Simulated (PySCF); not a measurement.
**Run report: CF, single-point calculation**

The run: single-point calculation of CF, multiplicity 2. Method and program: UKS-pbe/jorge-dzp, tddft (PySCF 2.14.0).

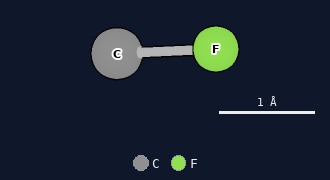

Figure 1. The structure as given in the input (ball-and-stick view, seen at an oblique angle). Bond lengths as drawn: C–F 1.19 Å.

### Input file
```python
from pyscf import gto, dft, tdscf

mol = gto.M(
    atom='C 0 0 0; F 0 0 1.192',
    basis='jorge-dzp',
    charge=0,
    spin=1,
    verbose=4,
)
mf = dft.UKS(mol, xc='pbe')
mf = mf.newton()
mf.kernel()
td = tdscf.TDDFT(mf)
td.nstates = 6
td.kernel()
td.analyze()
mf.dip_moment()
print('orbital energies (hartree):', [e[max(0, n-3):n+3].round(4) for e, n in zip(mf.mo_energy, mol.nelec)])
```

Command:
```bash
OMP_NUM_THREADS=1 python input.py
```

### Log
```
PySCF version 2.14.0

[INPUT] verbose = 4
[INPUT] num. atoms = 2
[INPUT] num. electrons = 15
[INPUT] charge = 0
[INPUT] spin (= nelec alpha-beta = 2S) = 1
[INPUT] symmetry False subgroup None
[INPUT] Mole.unit = angstrom
[INPUT] Symbol           X                Y                Z      unit          X                Y                Z       unit  Magmom
[INPUT]  1 C      0.000000000000   0.000000000000   0.000000000000 AA    0.000000000000   0.000000000000   0.000000000000 Bohr   0.0
[INPUT]  2 F      0.000000000000   0.000000000000   1.192000000000 AA    0.000000000000   0.000000000000   2.252553540482 Bohr   0.0

nuclear repulsion = 23.9727931121477
number of shells = 14
number of NR pGTOs = 58
number of NR cGTOs = 30
basis = jorge-dzp
ecp = {}

******** <class 'pyscf.soscf.newton_ah.SecondOrderUKS'> ********
method = SecondOrderUKS
initial guess = minao
damping factor = 0
level_shift factor = 0
DIIS = <class 'pyscf.scf.diis.CDIIS'>
diis_start_cycle = 1
diis_space = 8
diis_damp = 0
SCF conv_tol = 1e-09
SCF conv_tol_grad = None
SCF max_cycles = 50
direct_scf = True
direct_scf_tol = 1e-13
number electrons alpha = 8  beta = 7
XC library pyscf.dft.libxc version 7.0.0
    S. Lehtola, C. Steigemann, M. J.T. Oliveira, and M. A.L. Marques.,  SoftwareX 7, 1–5 (2018)
XC functionals = pbe
    J. P. Perdew, K. Burke, and M. Ernzerhof.,  Phys. Rev. Lett. 77, 3865 (1996)
    J. P. Perdew, K. Burke, and M. Ernzerhof.,  Phys. Rev. Lett. 78, 1396 (1997)
    J. P. Perdew, K. Burke, and M. Ernzerhof.,  Phys. Rev. Lett. 77, 3865 (1996)
    J. P. Perdew, K. Burke, and M. Ernzerhof.,  Phys. Rev. Lett. 78, 1396 (1997)
radial grids:
    Treutler-Ahlrichs [JCP 102, 346 (1995); DOI:10.1063/1.469408] (M4) radial grids

becke partition: Becke, JCP 88, 2547 (1988); DOI:10.1063/1.454033
pruning grids: <function nwchem_prune>
grids dens level: 3
symmetrized grids: False
atomic radii adjust function: <function treutler_atomic_radii_adjust>
small_rho_cutoff = 0
******** <class 'pyscf.dft.uks.UKS'> Newton solver flags ********
SCF tol = 1e-09
conv_tol_grad = None
max. SCF cycles = 50
direct_scf = True
direct_scf_tol = 1e-13
max_cycle_inner = 12
max_stepsize = 0.05
ah_start_tol = 1e+09
ah_level_shift = 0
ah_conv_tol = 1e-12
ah_lindep = 1e-14
ah_start_cycle = 1
ah_max_cycle = 40
ah_grad_trust_region = 2.5
kf_interval = 4
kf_trust_region = 5
canonicalization = True
Set conv_tol_grad to 3.16228e-05
tot grids = 28384

WARN: alpha nocc = 8  HOMO -0.106958707533819 >= LUMO -0.106958707533774

  beta  nocc = 7  HOMO = -0.348178907145517  LUMO = -0.106958707533819

WARN: HOMO -0.106958707533819 >= LUMO -0.106958707533819

Initial guess E= -137.640277918085  |g|= 0.194574
macro= 0  E= -137.654396429004  delta_E= -0.0141185  |g|= 0.00993797  3 KF 9 JK
macro= 1  E= -137.654397110183  delta_E= -6.8118e-07  |g|= 9.70506e-05  2 KF 7 JK
macro= 2  E= -137.654397110183  delta_E= 2.84217e-14  |g|= 3.55924e-06  1 KF 2 JK
Canonicalize SCF orbitals
macro X = 3  E=-137.654397110183  |g|= 3.55924e-06  total 7 KF 22 JK
converged SCF energy = -137.654397110183  <S^2> = 0.75210963  2S+1 = 2.0021085

******** <class 'pyscf.tdscf.uks.CasidaTDDFT'> for <class 'pyscf.dft.uks.UKS'> ********
nstates = 6
deg_eia_thresh = 1.000e-03
wfnsym = None
conv_tol = 1e-05
eigh lindep = 1e-12
eigh level_shift = 0
eigh max_cycle = 100

Excitation energies (eV)
[ 4.02251361  6.95464583  7.5401695   7.68644997  9.84085067 10.10750394]

** Excitation energies and oscillator strengths **
Excited State   1:      4.02251 eV    308.23 nm  f=0.0006
       7a ->    9a      0.65529
       7b ->    8b     -0.77394
Excited State   2:      6.95465 eV    178.28 nm  f=0.0510
       8a ->   10a      0.40796
       7b ->    9b     -0.91096
Excited State   3:      7.54017 eV    164.43 nm  f=0.1031
       7a ->    9a     -0.76520
       7b ->    8b     -0.64509
Excited State   4:      7.68645 eV    161.30 nm  f=0.0326
       8a ->   10a     -0.91218
       7b ->    9b     -0.40565
Excited State   5:      9.84085 eV    125.99 nm  f=0.0001
       5a ->    9a     -0.76027
       5b ->    8b      0.63550
       6b ->    9b      0.11920
Excited State   6:     10.10750 eV    122.67 nm  f=0.0000
       6a ->    9a     -0.53710
       5b ->    9b      0.11603
       6b ->    8b      0.83212

** Transition electric dipole moments (AU) **
state          X           Y           Z        Dip. S.      Osc.
  1         0.0141     -0.0795     -0.0000      0.0065      0.0006
  2        -0.5386     -0.0955      0.0000      0.2992      0.0510
  3         0.1304     -0.7356     -0.0000      0.5582      0.1031
  4        -0.4096     -0.0726      0.0000      0.1730      0.0326
  5         0.0000     -0.0000      0.0172      0.0003      0.0001
  6         0.0000      0.0000     -0.0000      0.0000      0.0000

** Transition velocity dipole moments (imaginary part, AU) **
state          X           Y           Z        Dip. S.      Osc.
  1         0.0033     -0.0184     -0.0000      0.0003      0.0016
  2        -0.1725     -0.0306      0.0000      0.0307      0.0801
  3         0.0428     -0.2416     -0.0000      0.0602      0.1448
  4        -0.0891     -0.0158      0.0000      0.0082      0.0193
  5         0.0000     -0.0000      0.0074      0.0001      0.0001
  6         0.0000      0.0000     -0.0000      0.0000      0.0000

** Transition magnetic dipole moments (imaginary part, AU) **
state          X           Y           Z
  1         0.0856      0.0152      0.0000
  2         0.0877     -0.4949     -0.0000
  3         1.3746      0.2437      0.0000
  4         0.1932     -1.0899      0.0000
  5         0.0000      0.0000      0.0000
  6        -0.0000      0.0000     -0.0000
Dipole moment(X, Y, Z, Debye): -0.00000,  0.00000,  1.36761
orbital energies (hartree): [array([-0.5162, -0.3445, -0.1389, -0.125 ,  0.1417,  0.2906]), array([-0.5145, -0.4907, -0.3133, -0.1075, -0.0585,  0.1536])]
```

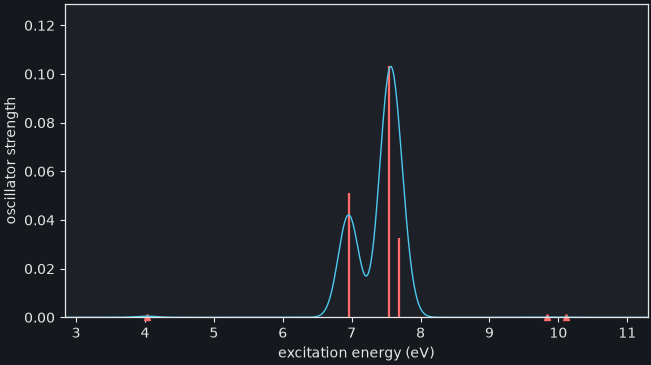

Figure 2. Computed excitations as sticks (degenerate states added up, dark ones marked on the axis), with a Gaussian envelope of 0.35 eV full width at half maximum, scaled to the tallest. Of the 6 states the lowest lies at 4.02 eV (f = 0.001); the strongest line is at 7.54 eV, or 164 nm (f = 0.103).

### Summary

| quantity | value |
| --- | --- |
| outcome | converged |
| SCF energy | −137.654397 hartree |
| ⟨S²⟩ | 0.752 |
| dipole moment | 1.37 D |
| hardware | 1 CPU thread, shared host |
| wall time | 10 s |

Hardware used: one thread of AMD EPYC 7R43. The machine was shared with other jobs.
